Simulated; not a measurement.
# Optical spectrum of Al2Cu (Khatyrkite), level by level

How far do the settings move the optical read-outs of Al2Cu (Khatyrkite)?

Calculated with an electronic-structure code; DFT, PBE, plane-wave PAW, default files, scalar-relativistic, independent-particle optical response without local fields.

### Step 1. Set-up

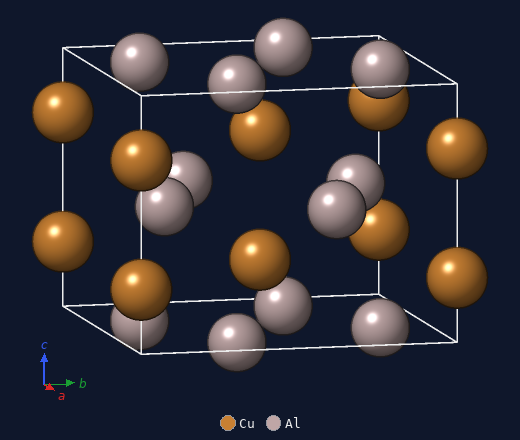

Start, viewed slightly off an axis; copper orange, aluminium light grey. This picture shows the conventional cell, with its axes. Some periodic images of atoms are drawn too.

### Step 2. Spectrum

With the density converged, the vertical transitions are summed over the zone.

input.yaml reads:

```yaml
crystal:
  lattice:
    - [-3.0335, 3.0335, 2.4385]
    - [3.0335, -3.0335, 2.4385]
    - [3.0335, 3.0335, -2.4385]
  atoms:
    - { symbol: Cu, position: [0.25, 0.25, 0.0] }
    - { symbol: Cu, position: [0.75, 0.75, 0.0] }
    - { symbol: Al, position: [0.3419, 0.1581, 0.5] }
    - { symbol: Al, position: [0.8419, 0.3419, 0.1838] }
    - { symbol: Al, position: [0.6581, 0.8419, 0.5] }
    - { symbol: Al, position: [0.1581, 0.6581, 0.8162] }
kpoints:
  mp_grid: { grid: [6, 6, 6] }
scf:
  occupations: { method: fermi_dirac, width: 0.05 }
hamiltonian:
  xc: pbe
  pseudopotentials: { kind: paw }
output:
  optics:
    e_range: [0, 20]
    de: 0.05
    sigma: 0.15
    drude_damping: 0.03
    nscf_kmesh: { grid: [6, 6, 6] }
    bands: { spectra_wanted_up_to: 20 }
```

Launch:

```sh
dft run input.yaml --threads 4 --pin off --max-ram 8192MiB --backend cpu --events-out ev --progress --plain --runs-dir out
```

Numbers of over 12 decimals in the logs are rounded to 6 here.

The program printed:

```text
[...]
Crystal: 6 atoms, lattice volume = 89.758 Å³
Basis set: ecut = 420 eV, 1729 PW (Γ)
Bands: 31, of which v1, the nominal top of the filled ones, is band 25 counted from 1 (24 counted from 0)
[...]
Space group: I4/mcm (ITA 140), of the structure as read, at distance tolerance 4.5e-5 Å
k-points: 30 of 216
[...]
SCF 1 converged in 9 iterations: F = -15401.392978 eV  dr2 = 6.59e-12
[...]
SCF converged after 9 iterations
Free energy (F): -15401.392978 eV
[...]
Fermi energy:    10.218409 eV
[...]
(head of the table of spectra)
# intraband_term = drude
# n_periodic_directions = 3
# eps1_interband_at_0(xx yy zz xy xz yz) = 250.410652 250.410652 324.919556 0.000000 0.000000 -0.000000
# eps1_interband_at_0_completed(xx yy zz) = 250.465964 250.465964 324.974535
# k_sum = mesh_cells
# eps2_relative_error = 0.0023
# drude_weight_relative_error = 0.0047
# eps1_interband_at_0_relative_error = 0.0044
# f_sum_interband_n_eff(xx yy zz) = 16.632933 16.632933 15.835065
# f_sum_interband_n_eff_momentum_only(xx yy zz) = 13.448384 13.448384 12.900898
# fermi_ev = 10.296497
# fermi_mp_grid = 6 6 6
# fermi_mp_shift = 0 0 0
# occupation_method = fermi_dirac
# smearing_width_ev = 5e-2
# drude_damping_ev = 3e-2
# drude_plasma_energy_squared_ev2(xx yy zz xy xz yz) = 73.560272 73.560272 86.601535 -0.000000 0.000000 0.000000
# drude_plasma_energy_ev(xx yy zz) = 8.576729 8.576729 9.305995
# f_sum_intraband_n_eff(xx yy zz) = 4.788500 4.788500 5.637438
# f_sum_n_eff(xx yy zz) = 21.421433 21.421433 21.472502 of n_electrons = 50.000000
```

Wall time 53 s (4 threads of AMD EPYC 9R14 (Zen 4), shared host); peak memory 1.5 GiB.

Read-outs, printed or worked out from the files:

| Quantity | Value |
| --- | --- |
| main peak of the optical conductivity above 1 eV, first axis | 2.063 eV |
| centre of weight of the strongest loss peak in the window | 16.40 eV |
| Drude plasma energy, first axis | 8.577 eV |
| bands summed | 80 |
| spectra valid up to | 29.54 eV |
| program's estimate of the k-sum error in Im epsilon | 0.23 % |
| electrons in the f-sum | 21.42 |

The Im ε has structure finer than the step of the table below, so its rows give means over 1 eV, whole bins alone (the curve runs from 0.3 to 20 eV). Peaks (eV: height): E ∥ x or y 2.0: 48.6; E ∥ z 1.6: 40.4.

The Im ε by photon energy; means over each step:

```
photon energy (eV)  E ∥ x or y  E ∥ z
                 1        26.5   31.9
                 2        37.5   23.3
                 3        13.8   11.5
                 4        5.75   6.27
                 5        3.67   3.66
                 6        2.38   2.46
                 7        1.73   1.64
                 8        1.35   1.45
                 9        1.14   1.08
                10       0.935  0.944
                11       0.809  0.815
                12       0.633  0.707
                13       0.529  0.607
                14       0.460  0.483
                15       0.396  0.422
                16       0.346  0.407
                17       0.328  0.330
                18       0.277  0.288
                19       0.223  0.239
```

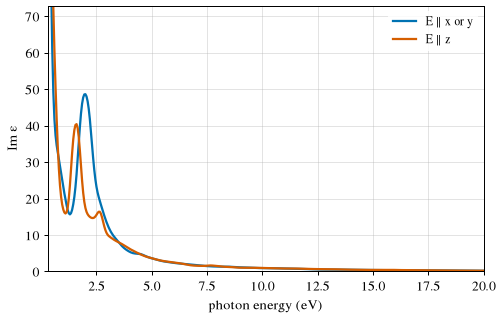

Im ε against photon energy.

### Step 3. Functional LDA

Another local or semilocal functional on the same cell shows how much of the result is the choice of functional.

This step: DFT, LDA, plane-wave PAW, default files, scalar-relativistic, independent-particle optical response without local fields.

Changes to input.yaml since step 2:

```diff
@@ -17,3 +17,3 @@
 hamiltonian:
-  xc: pbe
+  xc: lda
   pseudopotentials: { kind: paw }
```

The program printed:

```text
[...]
Crystal: 6 atoms, lattice volume = 89.758 Å³
Basis set: ecut = 420 eV, 1729 PW (Γ)
Bands: 31, of which v1, the nominal top of the filled ones, is band 25 counted from 1 (24 counted from 0)
[...]
k-points: 30 of 216
[...]
SCF 1 converged in 10 iterations: F = -15164.024955 eV  dr2 = 1.75e-12
[...]
SCF converged after 10 iterations
Free energy (F): -15164.024955 eV
[...]
Fermi energy:    9.947428 eV
[...]
(head of the table of spectra)
# intraband_term = drude
# n_periodic_directions = 3
[...]
# eps1_interband_at_0_completed(xx yy zz) = 243.890559 243.890559 323.960169
# k_sum = mesh_cells
# eps2_relative_error = 0.0032
# drude_weight_relative_error = 0.0031
# eps1_interband_at_0_relative_error = 0.0141
# f_sum_interband_n_eff(xx yy zz) = 16.449529 16.449529 15.589915
# f_sum_interband_n_eff_momentum_only(xx yy zz) = 13.609659 13.609659 12.684928
# fermi_ev = 10.029715
# fermi_mp_grid = 6 6 6
# fermi_mp_shift = 0 0 0
# occupation_method = fermi_dirac
# smearing_width_ev = 5e-2
# drude_damping_ev = 3e-2
[...]
# drude_plasma_energy_ev(xx yy zz) = 8.680151 8.680151 9.461434
# f_sum_intraband_n_eff(xx yy zz) = 4.904681 4.904681 5.827336
# f_sum_n_eff(xx yy zz) = 21.354210 21.354210 21.417251 of n_electrons = 50.000000
```

Wall time 28 s (4 threads); peak memory 1.5 GiB.

Numbers from this step:

| Quantity | Value |
| --- | --- |
| main peak of the optical conductivity above 1 eV, first axis | 2.044 eV |
| centre of weight of the strongest loss peak in the window | 16.33 eV |
| Drude plasma energy, first axis | 8.680 eV |
| spectra valid up to | 29.49 eV |
| program's estimate of the k-sum error in Im epsilon | 0.32 % |
| electrons in the f-sum | 21.35 |

The Im ε, E ∥ x or y has structure finer than the step of the table below, so its rows give means over 1 eV, whole bins alone (the curve runs from 0.3 to 20 eV). Peaks (eV: height): base run 2.0: 48.6; functional LDA 1.9: 50.0.

The runs together, line E ∥ x or y. The Im ε, E ∥ x or y by photon energy; means over each step:

```
photon energy (eV)  base run  functional LDA
                 1      26.5            25.7
                 2      37.5            38.2
                 3      13.8            13.5
                 4      5.75            5.47
                 5      3.67            3.55
                 6      2.38            2.31
                 7      1.73            1.71
                 8      1.35            1.33
                 9      1.14            1.13
                10     0.935           0.924
                11     0.809           0.800
                12     0.633           0.625
                13     0.529           0.523
                14     0.460           0.457
                15     0.396           0.391
                16     0.346           0.342
                17     0.328           0.325
                18     0.277           0.276
                19     0.223           0.222
```

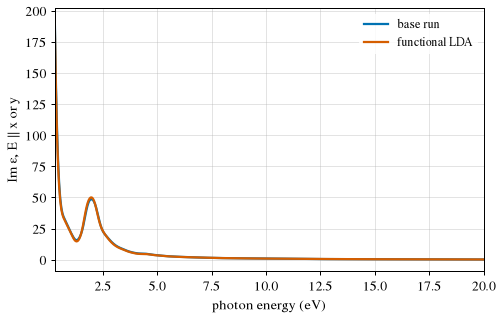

Im ε, E ∥ x or y against photon energy.

The conductivity's main peak above 1 eV goes from 2.06 to 2.04 eV, the Drude plasma energy along the first axis goes from 8.58 to 8.68 eV and the centre of weight of the strongest loss peak goes from 16.4 to 16.3 eV, in 53 % of the base run's time.

### Step 4. Functional r2SCAN

The geometry of step 2 again, with the functional and the cutoff changed.

One rung up from the GGA: a meta-GGA.

This step: DFT, r2SCAN, plane-wave PAW, default files, scalar-relativistic, independent-particle optical response without local fields.

Changes to input.yaml since step 3:

```diff
@@ -17,3 +17,3 @@
 hamiltonian:
-  xc: lda
+  xc: r2scan
   pseudopotentials: { kind: paw }
```

Total energies of two functionals don't compare. The cutoff isn't typed and follows the default for these files.

The program printed:

```text
[...]
Crystal: 6 atoms, lattice volume = 89.758 Å³
Basis set: ecut = 500 eV, 2233 PW (Γ), exchange–correlation on 144×144×144 points (64 copies of the dense FFT grid, shifted against one another)
Bands: 31, of which v1, the nominal top of the filled ones, is band 25 counted from 1 (24 counted from 0)
[...]
k-points: 30 of 216
[...]
SCF 1 converged in 12 iterations: F = -15425.094539 eV  dr2 = 8.24e-14
[...]
SCF converged after 12 iterations
Free energy (F): -15425.094539 eV
[...]
Fermi energy:    10.203619 eV
[...]
(head of the table of spectra)
# intraband_term = drude
# n_periodic_directions = 3
[...]
# eps1_interband_at_0_completed(xx yy zz) = 255.466271 255.466271 310.472828
# k_sum = mesh_cells
# eps2_relative_error = 0.0024
# drude_weight_relative_error = 0.0024
# eps1_interband_at_0_relative_error = 0.0097
# f_sum_interband_n_eff(xx yy zz) = 18.075233 18.075233 17.347553
# f_sum_interband_n_eff_momentum_only(xx yy zz) = 13.105737 13.105737 12.503015
# fermi_ev = 10.255378
# fermi_mp_grid = 6 6 6
# fermi_mp_shift = 0 0 0
# occupation_method = fermi_dirac
# smearing_width_ev = 5e-2
# drude_damping_ev = 3e-2
[...]
# drude_plasma_energy_ev(xx yy zz) = 8.556264 8.556264 9.226056
# f_sum_intraband_n_eff(xx yy zz) = 4.765676 4.765676 5.541002
# f_sum_n_eff(xx yy zz) = 22.840908 22.840908 22.888556 of n_electrons = 50.000000
```

The job ended after 41 s (4 threads; peak memory 1.8 GiB).

This step gave:

| Quantity | Value |
| --- | --- |
| main peak of the optical conductivity above 1 eV, first axis | 2.243 eV |
| Drude plasma energy, first axis | 8.556 eV |
| bands summed | 81 |
| spectra valid up to | 31.54 eV |
| program's estimate of the k-sum error in Im epsilon | 0.24 % |
| electrons in the f-sum | 22.84 |

The Im ε, E ∥ x or y has structure finer than the step of the table below, so its rows give means over 2 eV, whole bins alone (the curve runs from 0.3 to 20 eV). Peaks (eV: height): base run 2.0: 48.6; functional r2SCAN 2.1: 43.3.

The runs together, line E ∥ x or y. Table of Im ε, E ∥ x or y by photon energy; means over each step:

```
photon energy (eV)  base run  functional r2SCAN
                 2      27.6               26.9
                 4      6.44               7.76
                 6      2.46               2.76
                 8      1.37               1.44
                10     0.949               1.00
                12     0.643              0.733
                14     0.464              0.495
                16     0.352              0.380
                18     0.277              0.314
```

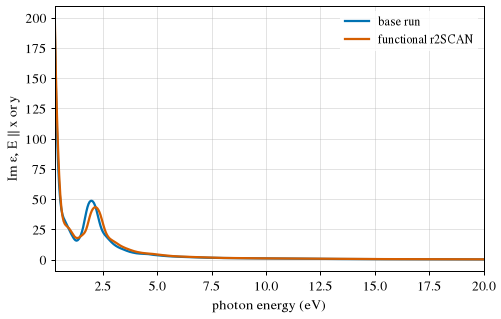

Im ε, E ∥ x or y against photon energy.

The conductivity's main peak above 1 eV goes from 2.06 to 2.24 eV and the Drude plasma energy along the first axis goes from 8.58 to 8.56 eV, in 78 % of the base run's time.

### Step 5. The ladder

Times are for 4 threads of AMD EPYC 9R14 (Zen 4), shared host. Results by setting:

```
no.                run  main peak of the optical conductivity above 1 eV, first axis (eV)  Drude plasma energy, first axis (eV)  time  memory (GiB)
  1           spectrum                                                              2.063                                 8.577  53 s           1.5
  2     functional LDA                                                              2.044                                 8.680  28 s           1.5
  3  functional r2SCAN                                                              2.243                                 8.556  41 s           1.8
```

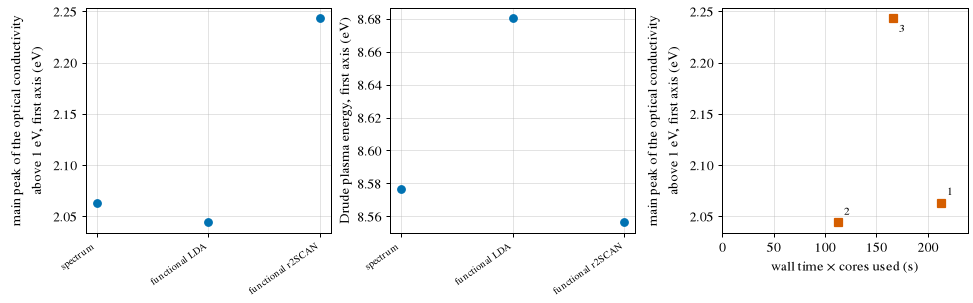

The series as plots; the last panel sets the first result against cost, with the runs numbered as in the table.

### Step 6. Outcome

```yaml
main_peak_of_the_optical_conductivity_above_1_ev_first_axis: 2.06 eV
drude_plasma_energy_first_axis: 8.58 eV
centre_of_weight_of_the_strongest_loss_peak_in_the_window_first_axis: 16.4 eV
```

**Reading.** The Drude plasma energy along the first axis moves most in “functional LDA” (+1 %). It changes by under 1 % in “functional r2SCAN”. Along x the bare Drude plasma energy is 8.6 eV; Re ε first rises through zero at 1.58 eV, far lower, because interband transitions screen the carriers. Im ε is 25 there, so the loss peak at that energy is weak. In the base run ε includes the program's bounded estimate of what the bands above those summed add. The carriers' damping of 0.03 eV is typed, not computed; at 0.8 eV the carriers give 14 % of Im ε along the first axis; the rest comes from the sum over bands, which at low energy also holds close bands and the noise of the mesh. The Fermi-Dirac width of 0.05 eV acts as an electron temperature of 580 K in the carriers' term.

[Logs are printed without paths, hosts, clocks, repeated set-up lines and the standing remarks that a program may print on its own settings, such as how far it seeks lower states.]

[Hosts, paths, dates, database ids (printed as entryN), source tags and the programs' standing remarks are cut or masked in the printed files.]
